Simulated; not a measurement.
# ZrC: single points about a listed cell, part 2 of 2

A set of self-consistent runs on ZrC under moves of single atoms, further strains and shifts, distortions that keep the symmetry, other functionals, to map its energy surface near the listed cell.

DFT PBEsol, scalar-relativistic, plane waves, PAW. The steps go on from the part before.

## Step 5: A single atom displaced

The change: atom 1 (Zr) moved by 0.38 Å.

input.yaml reads:

```yaml
crystal:
  lattice:
    - [0.0, 2.35021, 2.35021]
    - [2.35021, 0.0, 2.35021]
    - [2.35021, 2.35021, 0.0]
  atoms:
    - { symbol: Zr, position: [0.4897455972, 0.4754404926, 0.4075316674] }
    - { symbol: C, position: [0.0, 0.0, 0.0] }
basis:
  ecutwfc: 420
kpoints:
  mp_grid: { grid: [14, 14, 14] }
hamiltonian:
  xc: pbesol
scf:
  occupations: { method: gaussian, width: 0.1 }
output:
  forces: true
  stress: true
  eigenvalues: true
```

The log of the run:

```text
Warning: RAYON_NUM_THREADS=1 ignored (pool sized by the plan → 1); use --threads N
Engine: dft, aarch64-unknown-linux-gnu
Pseudopotentials: kind: paw
Pseudopotential: Zr, paw, valence charge 12, recommended cutoff 420 eV (normal), Zr.paw
Pseudopotential: C, paw, valence charge 4, recommended cutoff 420 eV (normal), C.paw
Functional definition: PBEsol
  exchange = pbesol_x
  correlation = pbesol_c
Crystal: 2 atoms, lattice volume = 25.963 Å³
Basis set: ecut = 420 eV, 531 PW (Γ), exchange–correlation on 48×48×48 points (8 copies of the dense FFT grid, shifted against one another)
Bands: 12, of which v1, the nominal top of the filled ones, is band 8 counted from 1 (7 counted from 0)
Symmetry: 1 space group operations
Space group: P1 (ITA 1), of the structure as read, at distance tolerance 3.0e-5 Å
k-points: 1376 of 2744 (time reversal used)
Non-local potential: Zr, projectors of the file, l = 0: 3, l = 1: 2, l = 2: 2, l = 3: 2
Non-local potential: C, projectors of the file, l = 0: 2, l = 1: 2, l = 2: 1
PAW form: soft (Blöchl's): semilocal exchange-correlation on the pseudo side does not see the compensation charge
PAW frozen core: Zr, regenerated for the run's functional, and the local potential with it (the file was generated under x = pbe(κ = 0.804, μ = 0.2195149727645171), c = pbe(β = 0.06672455060314922))
PAW frozen core: C, regenerated for the run's functional, and the local potential with it (the file was generated under x = pbe(κ = 0.804, μ = 0.2195149727645171), c = pbe(β = 0.06672455060314922))
PAW one-centre angular grid: Zr, 590 points (default); XC on 64 Gauss nodes
PAW one-centre angular grid: C, 110 points (default); XC on 64 Gauss nodes
Initial density: superposition of atomic densities (neutral atoms: chi_scale 0, normalization atom), corrected by the library's trained network
Initial wavefunctions: pseudopotential atomic-orbital guess
Functional: x = pbesol(κ = 0.804, μ = 0.12345679012345678), c = pbesol(β = 0.046)
SCF iter   1: F=—  HF=-4376.694345 eV  |F-HF|=—  |Δ(HF+E_count)|=         —  Δρ=7.99e-3  dr2=1.92e-2  ethr=1.77e-3  ⟨swp⟩=5.0  Hψ=83208  notcnv=0
preconditioner: auto → none  [insulator: Δε(μ)=0.435 eV  Ē_g=18.003 eV  σ=0.100 eV  W_gap=1.00  n_scr=8 (ndim 8)  ℏωp=27.3 eV  f_vac=0.000  D(μ)=0.00/eV (n_scr^D=0)  ε∞_Penn≈3.3]
SCF iter   2: F=—  HF=-4376.689599 eV  |F-HF|=—  |Δ(HF+E_count)|=   4.75e-3  Δρ=2.47e-3  dr2=1.54e-3  ethr=1.20e-4  ⟨swp⟩=1.0  Hψ=27520  notcnv=0
SCF iter   3: F=—  HF=-4376.689330 eV  |F-HF|=—  |Δ(HF+E_count)|=   2.69e-4  Δρ=4.64e-4  dr2=2.29e-5  ethr=9.61e-6  ⟨swp⟩=2.0  Hψ=21023  notcnv=0
SCF iter   4: F=—  HF=-4376.689335 eV  |F-HF|=—  |Δ(HF+E_count)|=   5.07e-6  Δρ=1.41e-4  dr2=1.78e-6  ethr=1.43e-7  ⟨swp⟩=2.5  Hψ=24871  notcnv=0
iter 5 did not close the SCF: its close was put off for the readings that it lacked (scf_convergence_deferred on its scf_iter line)
SCF iter   5: F=-4376.689336 eV  HF=-4376.689336 eV  |F-HF|=9.31e-9  |Δ(HF+E_count)|=   1.03e-6  Δρ=1.67e-5  dr2=3.13e-8  ethr=1.11e-8  ⟨swp⟩=2.0  Hψ=24266  notcnv=0
SCF iter   6: F=-4376.689336 eV  HF=-4376.689336 eV  |F-HF|=2.73e-11  |Δ(HF+E_count)|=   1.53e-8  Δρ=2.18e-6  dr2=5.11e-10  ethr=1.95e-10  ⟨swp⟩=2.1  Hψ=58047  notcnv=0
SCF 1 converged in 6 iterations: F = -4376.689336 eV  dr2 = 5.11e-10
SCF converged after 6 iterations
Free energy (F): -4376.689336 eV
Harris-Foulkes:  -4376.689336 eV  (|F-HF|=2.73e-11)
Internal energy: -4376.689336 eV  (E = F + TS)
E sigma→0 (E₀):  -4376.689336 eV
Entropy (-TS):   -0.000000 eV (-0.000 meV/atom)
Fermi energy:    14.928267 eV
--- Per-component energies (eV) ---
  E_band       = -50.010198
  E_kinetic    = 424.750207
  E_local      = -612.726349  (includes V_loc(G=0)·N_el)
  E_nonlocal   = 106.824830
  E_hartree    = 185.395551
  E_xc         = -210.341526
  E_vxc        = -252.538372  (∫ρ·V_xc dr)
  E_paw        = -2994.507116  (= ΣΔE_a)
  E_vpaw       = -87.111606  (= ΣTr[D̂ρ^β])
  E_aug_tail   = 0.000031  (compensation charges beyond the density's cutoff)
  E_ewald      = -1276.271785
  E_core_change = 0.186821  (= ΣΔE_core)
  E_smearing   = -0.000000  (= −TS)
  E_closure    = 0.000000  (closes the sum)
  Σ components = -4376.689336   (vs F -4376.689336, Δ=0.00e0)
--- Forces (eV/Å), atoms counted from 1 ---
  atom   1  Zr     2.17141046     1.69353449     0.29997217
  atom   2  C     -2.17141225    -1.69353954    -0.29997523
  max |Σ_I F_I| component: 5.05e-6 eV/Å
--- Stress (GPa, compression-positive) ---
       14.121235      -4.470569      -1.540911
       -4.470569       9.353940      -1.355891
       -1.540911      -1.355891      -4.461232
  P = ⅓ Tr σ = 6.3380 GPa (63.380 kbar)
--- Band table (eV; the first three rows and the last of 1376) ---
  k-point 0: bands = ["-33.1948", "-10.9898", "-10.9713", "-10.9563", "3.5761", "13.6023", "13.8650", "14.1488", "15.8232", "16.8828", "18.1934", "19.2040"]
  k-point 1: bands = ["-33.1897", "-11.0178", "-10.9900", "-10.9656", "3.6912", "13.2216", "13.9675", "14.0160", "15.8839", "16.8236", "17.8095", "19.7737"]
  k-point 2: bands = ["-33.1752", "-11.1453", "-11.0042", "-10.9786", "4.0196", "12.5646", "13.5481", "13.9275", "16.1415", "16.6568", "17.6001", "20.7585"]
  k-point 1375: bands = ["-33.0913", "-11.8251", "-11.0714", "-11.0419", "6.3032", "9.6929", "11.6010", "11.6795", "19.1260", "19.3009", "19.8809", "21.8535"]
```

It took 42 s on 1 thread of an Arm CPU, shared host; peak memory 0.78 GiB.

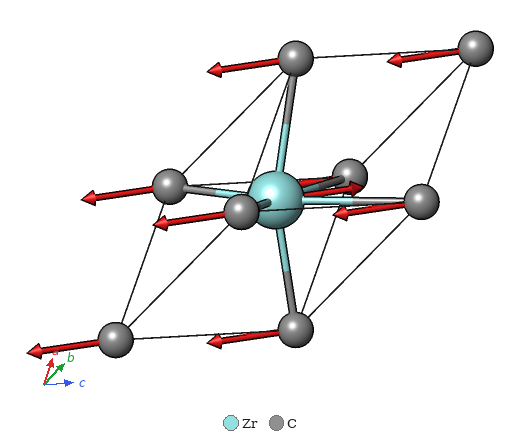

The distorted cell with the forces as red arrows; the longest stands for 2.77 eV/Å.

## Step 6: Summary of results

This closing draws on all 2 parts.

```
step                                          case  energy (meV/atom)  pressure (GPa)  largest force (eV/Å)  gap on the mesh (eV)
   2          a distortion that keeps the symmetry               +0.0             1.6                  0.00                  0.00
   3               a change within the space group             +112.4           -21.3                  0.00                  0.00
   4  another functional, on a distorted cell: PBE                n/a            20.6                  0.00                  0.00
   5                       a single atom displaced            +241.3*             6.3                  2.77                  0.48
```

Energies are counted from step 2, with the smearing taken to zero; a star marks another k mesh, which can shift energies by itself, so starred rows don't rank against the others. Other atoms or functionals have another zero of energy (n/a). A gap of 0.00 means none on the mesh at this level.

Among the distorted cells of the listed formula and level the largest force, 2.77 eV/Å, comes in step 5, shared by 2 atoms. Among the distorted cells of the listed formula and level the gap runs from none (metal) to 0.48 eV.

The gaps are Kohn-Sham values of a semilocal functional, not quasiparticle or optical gaps. Such gaps usually fall short of the measured ones.
